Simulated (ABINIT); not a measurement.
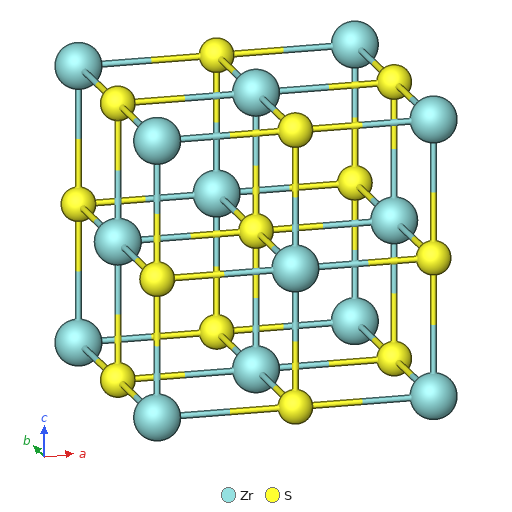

System: ZrS, space group Fm-3m (No. 225). The picture shows the conventional cell.

Input of the run:
```
# Datasets: one volume each
ndtset 7
scalecart1 3*0.9795861087
scalecart2 3*0.9864848297
scalecart3 3*0.9932883884
scalecart4 3*1.0000000000
scalecart5 3*1.0066227096
scalecart6 3*1.0131594038
scalecart7 3*1.0196128224

# Pseudopotentials
pp_dirpath "./"
pseudos "40_Zr_12_2.0_2.5_pbe_n_v1.0.psp8, 16_S_6_1.8_1.9_pbe_n_v1.0.psp8"

# Structure
acell 7.0152503259 7.0152503259 7.0152503259
rprim
     0.0000000000     0.7071067812     0.7071067812
     0.7071067812     0.0000000000     0.7071067812
     0.7071067812     0.7071067812     0.0000000000
ntypat 2
znucl 40 16
natom 2
typat 1 2
xred
     0.0000000000     0.0000000000     0.0000000000
     0.5000000000     0.5000000000     0.5000000000

# Plane-wave basis
ecut 489.804952 eV

# k points
kptopt 1
ngkpt 3 3 3
nshiftk 1
shiftk 0.0 0.0 0.0

# Exchange and correlation
ixc -428

# Bands and occupations
nband 13
occopt 3
tsmear 0.05 eV

# SCF cycle
nstep 60
toldfe 1.0e-7

# Output
iomode 3
prtwf 0
prtden 0
prteig 0
prtebands 0
prtvol 2
```

Command:
```bash
mpirun --bind-to none -np 4 abinit run.abi > log 2>&1
```

Calculation (ABINIT 10.8.3): plane-wave DFT, no spin polarisation; energies at scaled volumes of the given cell, shape and fractions fixed, counted from the fit's minimum, third-order Birch-Murnaghan fit. Level: HSE06.

| setting | value |
| --- | --- |
| k mesh | 3×3×3 |
| occupations | Fermi–Dirac |
| smearing width | 0.05 eV |
| potentials | SPMS NC PBE v1.0 |
| wave cutoff | 489.8 eV |

Predict the energy and pressure against volume. The volume takes the values 17.00, 17.36, 17.73, 18.09, 18.45, 18.81, 19.17 Å³/atom.

A third-order Birch–Murnaghan fit gives V0 = 17.78 Å³/atom, B0 = 144 GPa and B′ = 4.8. The energy is 16.59 meV/atom at volume 17.00 Å³/atom and 42.55 meV/atom at 19.17 Å³/atom; the lowest computed point is at volume 17.73 Å³/atom (0.04 meV/atom), in a single well. The pressure falls from 6.82 GPa at volume 17.00 Å³/atom to −9.35 GPa at 19.17 Å³/atom, and changes sign near 17.76 Å³/atom.

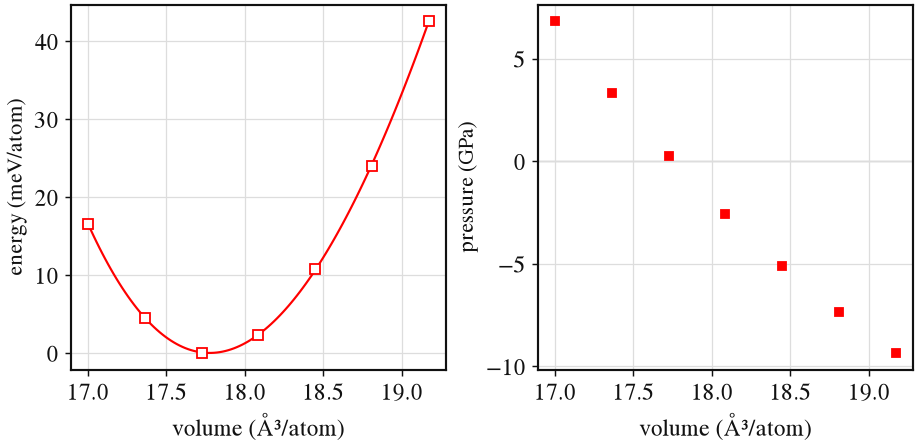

Caveats: coarse exchange mesh; coarse k mesh; libxc hse convention; pressures at fixed basis lie under the slope of the energies.

The HSE06 equation of state behind this (2 atoms in its input) needed 4.6 min of wall time on 4 MPI ranks of Arm Neoverse V2. The host was shared, so the time is rough.
